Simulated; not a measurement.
# ⁷⁵As MAS NMR of KAsF₆ at two fields

KAsF₆, trigonal, space group R3̄m (No. 166). The field gradients at the nuclei come from a PBEsol calculation by the program. ⁷⁵As has spin 3/2. Drawn is its central transition under fast spinning, to second order in the quadrupolar coupling, with 3.0 ppm of broadening; dotted lines mark the isotropic shift.

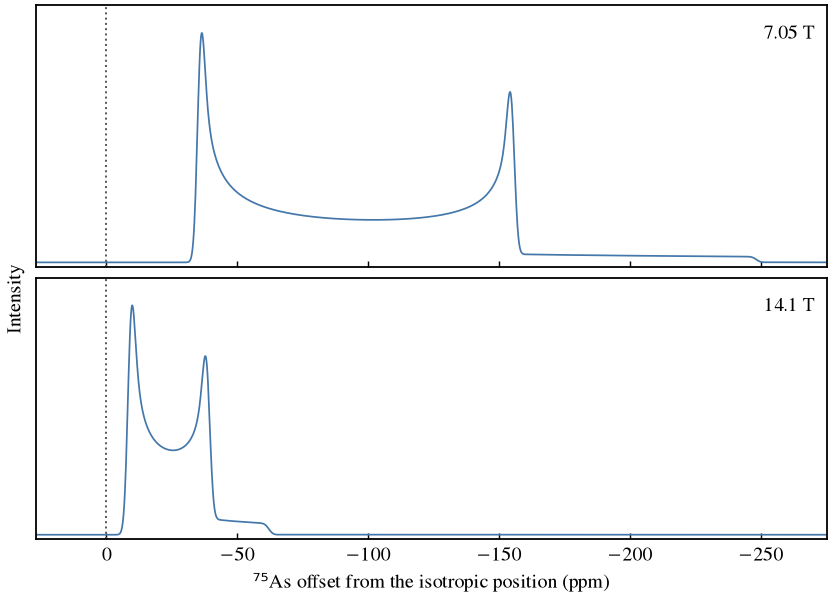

| site | neighbours | atoms in the computed cell | C_Q (MHz) | η |
| --- | --- | --- | --- | --- |
| As | six F at 1.76 Å | 1 | 3.25 | 0.00 |

The steps and horns of the line aren't separate sites; they belong to crystallites turned differently against the field. The second-order effect pulls the line to the right of its isotropic position, the centre of gravity of As by 99.3 ppm at 7.05 T and by 24.8 ppm at 14.1 T. In ppm it falls with the square of the field, so the line also narrows by the same factor, 4.0. NMR of KAsF₆ has been measured on another structure (R3̄).

Run time: 1.7 s on 4 threads of Arm Neoverse V1, shared host (SCF and fields at the nuclei, PBEsol, KAsF6, 8 atoms, k-mesh 4×4×4, cutoff 420 eV).
